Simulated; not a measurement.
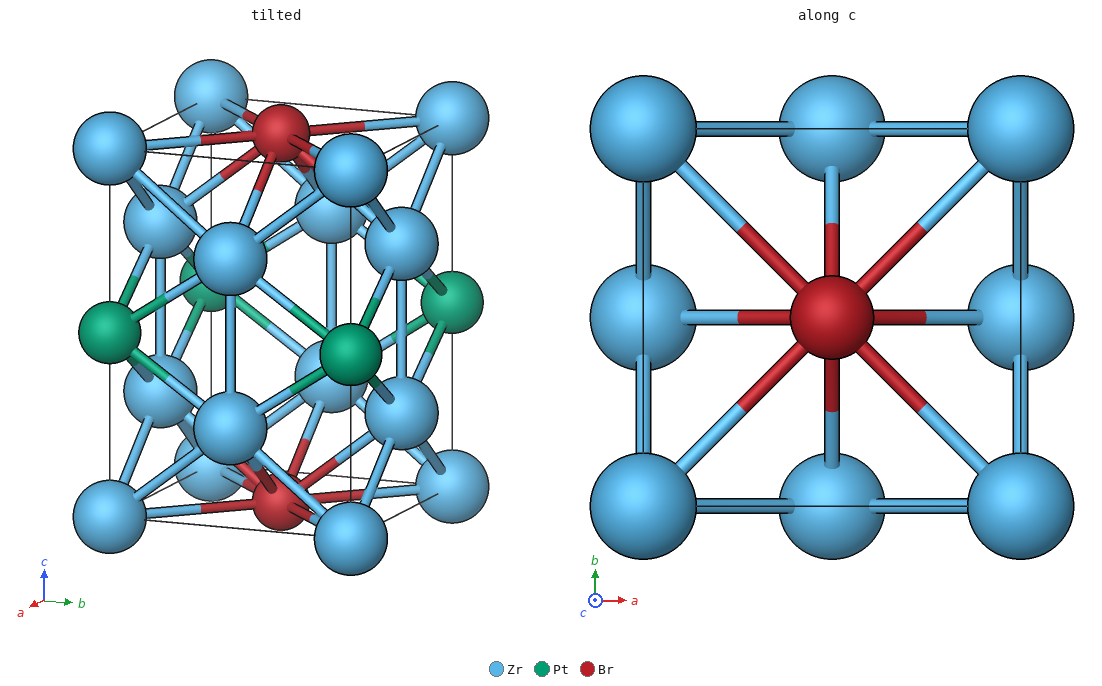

Structure drawing (ball-and-stick), viewed slightly off an axis and along the c axis. The frame is the conventional unit cell; atoms at its boundary are shown with their periodic copies. Cell: a = 4.74 Å, b = 4.74 Å, c = 6.84 Å, α = 90.00°, β = 90.00°, γ = 90.00°.

The structure was taken from a structure type filled with these elements by a generator (whether the compound takes this form wasn't checked). Earlier steps of the study, as a rule a relaxation of our own, may have changed the cell and positions, so they can lie some per cent off the listed ones. It went into a calculation with the program.

Summary of the structure:

Answer. It has the composition Zr$_{5}$PtBr. Space group P4/mmm (No. 123), lattice primitive tetragonal. Cell content 5 Zr, 1 Pt, 1 Br; Z = 1. Coordination numbers (contacts within bonding distance): Zr 7 to 12 (mean 8.0), Pt 8 and Br 12. Not all metal-metal contacts are counted.

Run with an electronic-structure code, DFT PBE, scalar-relativistic, plane waves, PAW and these settings: a cutoff energy of 420 eV, k-points on an 8×8×6 grid, Gaussian smearing of 0.1 eV, no spin polarisation.

Predict the gap.

Answer. A metal: bands cross the Fermi level.

What net charge does each kind of atom have (Bader)?

Answer. Zr +0.14 to +0.83 e; Pt -2.37 e; Br -1.08 e.

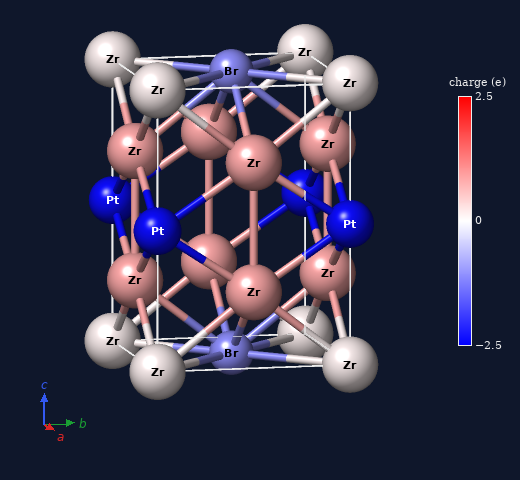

The atoms coloured by those charges. The run's cell of 7 atoms is drawn.

Has the structure come to rest?

Answer. Yes. All forces vanish to within 0.01 eV/Å. The pressure is 0.0 GPa, close to zero.

Run time: the PBE single point behind this (7 atoms in its input) took 99 s on one thread of Intel Xeon Platinum 8581C (Emerald Rapids), with a peak memory of 0.97 GiB. Command: `dft run input.yaml --threads 1 --pin off --max-ram 2560MiB --backend cpu --events-out ev --progress --plain --runs-dir out`. The host was shared with other jobs. The program was a development build.
